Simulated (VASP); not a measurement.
# CaZn2Sb2: cell size against the level of theory, part 3 of 3

How close do the usual functionals, with and without dispersion, come to the cell of CaZn2Sb2? LASPH is on for some levels and off for others; the table marks which. The start is a cell from a database of measured crystal structures.

VASP 6.6.1, plane waves and PAW; the level of theory is named at each step.

So far. Step 3 (Relaxation with LDA): It ends at 23.99 Å³/atom, -5.9 % from the start, with 0.03 GPa left. The conventional cell has a = 4.395 and c = 7.172 Å. Step 4 (Relaxation with PBE): It ends at 26.23 Å³/atom, +2.9 % from the start, with -0.01 GPa left. The conventional cell has a = 4.522 and c = 7.407 Å.

## (5) Relaxation with r2SCAN

This step: r2SCAN; plane waves and PAW (Ca_sv, Zn, Sb) (VASP 6.6.1).

r2SCAN adds the kinetic-energy density, costs more than a GGA and is run with LASPH.

INCAR

```
SYSTEM = CaZn2Sb2
PREC = Accurate
ENCUT = 520
EDIFF = 1E-06
NELM = 100
ISMEAR = -1
SIGMA = 0.05
LREAL = .FALSE.
ALGO = Normal
METAGGA = R2SCAN
LASPH = .TRUE.
NBANDS = 28
LORBIT = 11
LWAVE = .FALSE.
LCHARG = .FALSE.
KPAR = 2
IBRION = 2
NSW = 60
ISIF = 3
EDIFFG = -0.01
```

POSCAR

```
CaZn2Sb2
1.0
    4.4410000000      0.0000000000      0.0000000000
   -2.2205000000      3.8460188182      0.0000000000
    0.0000000000      0.0000000000      7.4640000000
Ca Zn Sb
1 2 2
Direct
    0.0000000000      0.0000000000      0.0000000000
    0.3333333333      0.6666666667      0.6307000000
    0.6666666667      0.3333333333      0.3693000000
    0.3333333333      0.6666666667      0.2571000000
    0.6666666667      0.3333333333      0.7429000000
```

KPOINTS

```
Automatic mesh
0
Gamma
5 5 3
0 0 0
```

The projector-augmented-wave data sets are Ca_sv, Zn and Sb (PBE family, release 64).

Launch:

```
$ mpirun -np 2 vasp_std
```

What it wrote:

```text
[banner, memory and clock lines left out]
running    2 mpi-ranks, on    1 nodes
[...]
[... a notice as in an earlier step ...]

 LDA part: xc-table for (None), standard interpolation
 POSCAR, INCAR and KPOINTS ok, starting setup
[...]
entering main loop
       N       E                     dE             d eps       ncg     rms          rms(c)
DAV:   1     0.240392852341E+03    0.24039E+03   -0.20587E+04   672   0.172E+03
DAV:   2    -0.640024612035E+02   -0.30440E+03   -0.29853E+03   700   0.384E+02
DAV:   3    -0.844672031349E+02   -0.20465E+02   -0.20138E+02   836   0.108E+02
DAV:   4    -0.853223450156E+02   -0.85514E+00   -0.84931E+00  1160   0.155E+01
[...]
DAV:  15    -0.789795860331E+02   -0.16821E-05   -0.34641E-07   456   0.405E-03    0.435E-04
DAV:  16    -0.789795883246E+02   -0.22915E-05   -0.68337E-08   432   0.271E-03    0.211E-04
DAV:  17    -0.789795884771E+02   -0.15249E-06   -0.31939E-08   420   0.202E-03
   1 F= -.78979588E+02 E0= -.78978211E+02  d E =-.789796E+02
[... from here on, the cycles between the ionic steps are left out ...]
   2 F= -.78980372E+02 E0= -.78978741E+02  d E =-.783480E-03
   3 F= -.78980503E+02 E0= -.78978623E+02  d E =-.914347E-03
   4 F= -.78980530E+02 E0= -.78978719E+02  d E =-.941659E-03
   5 F= -.78980703E+02 E0= -.78978869E+02  d E =-.173308E-03
   6 F= -.78980703E+02 E0= -.78978869E+02  d E =-.172689E-03
   7 F= -.78980716E+02 E0= -.78978902E+02  d E =-.126968E-04
 trial-energy change:   -0.000013  1 .order   -0.000027   -0.000035   -0.000019
 step:   2.4506(harm=  2.4506)  dis= 0.00145  next Energy=   -78.980740 (dE=-0.373E-04)
 reached required accuracy - stopping structural energy minimisation
```

The job ended after 5 min (2 MPI ranks of AMD EPYC 9R45, shared host; peak memory 0.58 GiB).

From OUTCAR (step 5):

```text
  Total       -0.0027503     -0.0027503      0.0246647      0.0000000      0.0000000     -0.0000000
  in kB       -0.0344601     -0.0344601      0.3090382      0.0000000      0.0000000     -0.0000000
  external PRESSURE =       0.0800393 kB  Pullay stress =       0.0000000 kB

 POSITION                                       TOTAL-FORCE (eV/Angst)
 -----------------------------------------------------------------------------------
      0.00000     -0.00000      7.45438        -0.000000     -0.000000      0.000000
     -0.00000      2.56954      4.69955        -0.000000     -0.000000      0.001332
      2.22529      1.28477      2.75482         0.000000      0.000000     -0.001332
     -0.00000      2.56954      1.92508         0.000000     -0.000000      0.004354
      2.22529      1.28477      5.52930        -0.000000      0.000000     -0.004354
 -----------------------------------------------------------------------------------
    total drift:                                0.000000     -0.000000     -0.000000

  FREE ENERGIE OF THE ION-ELECTRON SYSTEM (eV)
  ---------------------------------------------------
  free  energy   TOTEN  =       -78.9807155220 eV

  energy  without entropy=      -78.9770884965  energy(sigma->0) =      -78.97890201

[... 2 parts as in an earlier step ...]

[... 2 further parts left out ...]
[key lines of the parts left out:]
E-fermi :   4.7142
```

The gap is read on the k-mesh alone, so it is an upper bound where the band edges lie off the mesh. The gap is under twice the smearing width, so the edge states are partly filled and the run can't tell a small gap from a semimetal.

The steps of the relaxation:

```csv
step,energy less that of the first step (eV),largest force (eV/Å),pressure (GPa),volume (Å³)
1,0.0000,0.0722,0.11,127.49
2,-0.0008,0.0446,0.00,127.80
3,-0.0009,0.0201,-0.10,128.09
4,-0.0009,0.0267,-0.07,128.01
5,-0.0011,0.0066,0.03,127.83
6,-0.0011,0.0068,0.02,127.83
7,-0.0011,0.0044,0.01,127.87
```

| conventional cell, symmetrised | before | after | change |
| --- | --- | --- | --- |
| a (Å) | 4.441 | 4.451 | +0.2 % |
| b (Å) | 4.441 | 4.451 | +0.2 % |
| c (Å) | 7.464 | 7.454 | -0.1 % |
| volume (Å³/atom) | 25.50 | 25.57 | +0.3 % |

The relaxed structure:

```xyz
5
Lattice="4.4506 0.0000 0.0000 -2.2253 3.8543 0.0000 0.0000 0.0000 7.4544" Properties=species:S:1:pos:R:3 pbc="T T T"
Ca    0.0000    0.0000    0.0000
Zn    0.0000    2.5695    4.6996
Zn    2.2253    1.2848    2.7548
Sb    0.0000    2.5695    1.9251
Sb    2.2253    1.2848    5.5293
```

It ends at 25.57 Å³/atom, +0.3 % from the start, with 0.01 GPa left. The conventional cell has a = 4.451 and c = 7.454 Å.

## (6) Relaxation with PBEsol + D3(BJ)

This step: PBEsol with D3(BJ); plane waves and PAW (Ca_sv, Zn, Sb) (VASP 6.6.1).

A dispersion term adds the long-range attraction that semilocal functionals lack. D3 with Becke-Johnson damping keeps a finite attraction at short range.

INCAR, as its differences from that of step 5:

```diff
@@ -9,4 +9,4 @@
 ALGO = Normal
-METAGGA = R2SCAN
-LASPH = .TRUE.
+GGA = PS
+IVDW = 12
 NBANDS = 28
```

POSCAR is that of step 5.

KPOINTS is that of step 5.

Launch:

```
$ mpirun -np 2 vasp_std
```

What it wrote:

```text
[banner, memory and clock lines left out]
running    2 mpi-ranks, on    1 nodes
[...]
[... a notice as in an earlier step ...]

 LDA part: xc-table for (Slater+PW92), standard interpolation
 POSCAR, INCAR and KPOINTS ok, starting setup
[...]
entering main loop
       N       E                     dE             d eps       ncg     rms          rms(c)
[... 14 cycles as in an earlier step ...]
   1 F= -.18356810E+02 E0= -.18355118E+02  d E =-.183568E+02
[... from here on, the cycles between the ionic steps are left out ...]
   2 F= -.18453889E+02 E0= -.18450404E+02  d E =-.970788E-01
   3 F= -.18457205E+02 E0= -.18454041E+02  d E =-.100394E+00
   4 F= -.18463250E+02 E0= -.18460334E+02  d E =-.604517E-02
   5 F= -.18469522E+02 E0= -.18467183E+02  d E =-.123179E-01
   6 F= -.18469991E+02 E0= -.18467528E+02  d E =-.468554E-03
   7 F= -.18470002E+02 E0= -.18467517E+02  d E =-.479226E-03
   8 F= -.18470164E+02 E0= -.18467590E+02  d E =-.162722E-03
   9 F= -.18470163E+02 E0= -.18467585E+02  d E =-.161473E-03
  10 F= -.18470346E+02 E0= -.18467836E+02  d E =-.182755E-03
  11 F= -.18470450E+02 E0= -.18468002E+02  d E =-.286961E-03
  12 F= -.18470504E+02 E0= -.18468180E+02  d E =-.341180E-03
  13 F= -.18470502E+02 E0= -.18468135E+02  d E =-.338733E-03
  14 F= -.18470482E+02 E0= -.18468201E+02  d E =0.199809E-04
  15 F= -.18470531E+02 E0= -.18468201E+02  d E =-.288243E-04
[...]
reached required accuracy - stopping structural energy minimisation
```

Elapsed: 2.1 min, on 2 MPI ranks; peak memory 0.55 GiB; 4.2 min of CPU time.

From OUTCAR (step 6):

```text
 Edisp (eV)   -1.97023

 Edisp (eV)   -1.97330

  Total       0.03741     0.03741     0.03682    -0.00000    -0.00000     0.00000
  in kB       0.50644     0.50644     0.49841    -0.00000    -0.00000     0.00000
  external pressure =        0.50 kB  Pullay stress =        0.00 kB

 POSITION                                       TOTAL-FORCE (eV/Angst)
 -----------------------------------------------------------------------------------
      0.00000      0.00000      0.00000        -0.000000     -0.000000      0.000000
     -0.00000      2.52878      4.51944        -0.000000     -0.000000     -0.001485
      2.18998      1.26439      2.60410         0.000000      0.000000      0.001485
     -0.00000      2.52878      1.80294        -0.000000      0.000000      0.001671
      2.18998      1.26439      5.32060         0.000000     -0.000000     -0.001671
 -----------------------------------------------------------------------------------
    total drift:                                0.000000      0.000000      0.000000

  FREE ENERGIE OF THE ION-ELECTRON SYSTEM (eV)
  ---------------------------------------------------
  free  energy   TOTEN  =       -18.4705306477 eV

  energy  without entropy=      -18.4658714150  energy(sigma->0) =      -18.46820103

[... 2 parts as in an earlier step ...]

[... 2 further parts left out ...]
[key lines of the parts left out:]
E-fermi :   5.2188
```

It ends at 23.67 Å³/atom, -7.2 % from the start, with 0.05 GPa left. The conventional cell has a = 4.380 and c = 7.124 Å. Against plain PBEsol, the dispersion term moves a by -1.5 % and c by -2.0 %.

## (7) The cells as a table

This step: relaxed cells at several levels; plane waves and PAW (VASP 6.6.1).

No new run; the numbers come from the runs before.

Lengths are those of the conventional cell; cost is the wall time of each run, as given at its step, times its ranks, without the set-up around it; LASPH differs between rows, which moves results and costs too. Results by level, by row:

```csv
level,volume (Å³/atom),change from the start (%),a (Å),c (Å),cost (core minutes),LASPH
PBEsol,24.9,-2.3,4.446,7.272,4.43,off
LDA,23.99,-5.9,4.395,7.172,2.93,off
PBE,26.23,2.9,4.522,7.407,4,off
r2SCAN,25.57,0.3,4.451,7.454,10,on
PBEsol + D3(BJ),23.67,-7.2,4.38,7.124,4.2,off
```

## (8) What came out

| Property | Result |
| --- | --- |
| volume, PBEsol | 24.90 Å³/atom |
| volume, LDA | 23.99 Å³/atom |
| volume, PBE | 26.23 Å³/atom |
| volume, r2SCAN | 25.57 Å³/atom |
| volume, PBEsol + D3(BJ) | 23.67 Å³/atom |

What this shows: For CaZn2Sb2 the levels give volumes between 23.67 Å³/atom (PBEsol + D3(BJ)) and 26.23 Å³/atom (PBE), a spread of 10.8 %, while the cost of the finished runs spans a factor of 3.4. Within 1 % of experiment on every length: r2SCAN. The nearest is r2SCAN. Thermal and zero-point expansion, often some tenths of a per cent in length, bear on this order: with the measured lengths lowered by an assumed 0.4 % the nearest is still r2SCAN. The costs hold the number of ionic steps as well as the price of the functional. Adding D3(BJ) to PBEsol changes the volume by -4.9 % (a by -1.5 % and c by -2.0 %). Within 0.02 Å all end in space group P-3m1; the runs can't lower the symmetry of the start. The k-sampling is coarse for a metal, so the Fermi level, pressures and the shape of the cell carry errors. LASPH is on for some levels and off for others, so differences between them are not the functional's alone. Each is a single relaxation on the plane waves of the start cell, so larger changes of volume carry a basis-set error that was not tested here.

Calculation against experiment:

| quantity | measured | PBEsol | LDA | PBE | r2SCAN | PBEsol + D3(BJ) |
| --- | --- | --- | --- | --- | --- | --- |
| lattice constant a (Å) | 4.4344 | 4.446 (+0.3 %) | 4.395 (-0.9 %) | 4.522 (+2.0 %) | 4.451 (+0.4 %) | 4.380 (-1.2 %) |
| lattice constant c (Å) | 7.449 | 7.272 (-2.4 %) | 7.172 (-3.7 %) | 7.407 (-0.6 %) | 7.454 (+0.1 %) | 7.124 (-4.4 %) |

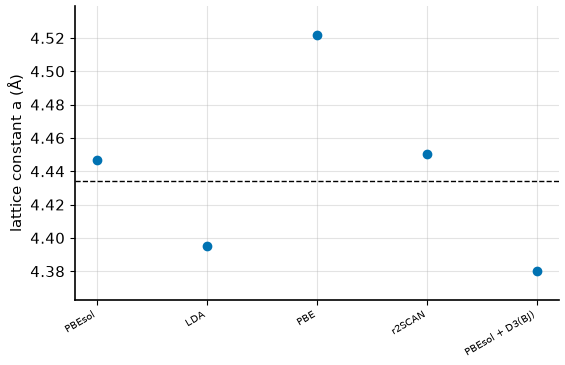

The lattice constant a by level; the dashed line is the measured value.

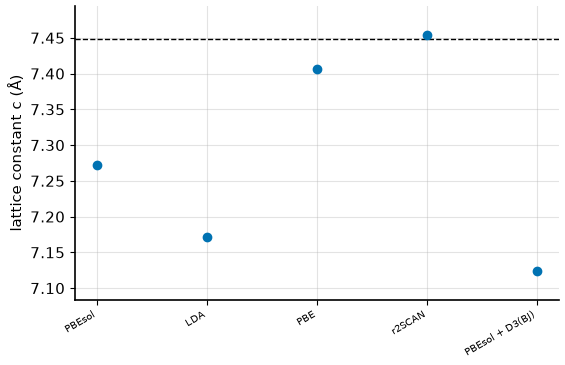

The lattice constant c by level; the dashed line is the measured value.

Measured values from arxiv:1202.4004 (2012).

**Verdict.** For the lattice constant a, of the levels listed nearest comes PBEsol (+0.3 %, good agreement) and farthest PBE (+2.0 %, a clear miss). For the lattice constant c, of the levels listed nearest comes r2SCAN (+0.1 %, good agreement) and farthest PBEsol + D3(BJ) (-4.4 %, a clear miss). The grades are ours: good and fair within 0.7 and 1.5 % for the lattice constant a and 0.8 and 2 % for the lattice constant c. Zero-point motion and thermal expansion (measured at up to 173 K) are not in the computed lattice constants.

[Lines on the potential files, build, host, timing and source positions are cut from VASP's logs without a mark.]

[Logs are printed without paths, hosts, clocks, repeated set-up lines and the standing remarks that a program may print on its own settings, such as how far it seeks lower states.]

[Hosts, paths, dates, database ids (printed as entryN), source tags and the programs' standing remarks are cut or masked in the printed files.]

[A measured line is paired with the nearest computed mode of its activity, which favours agreement.]

[In band tables of VASP the shares of atoms and orbitals are scaled to a sum of 1 inside the atoms' spheres.]
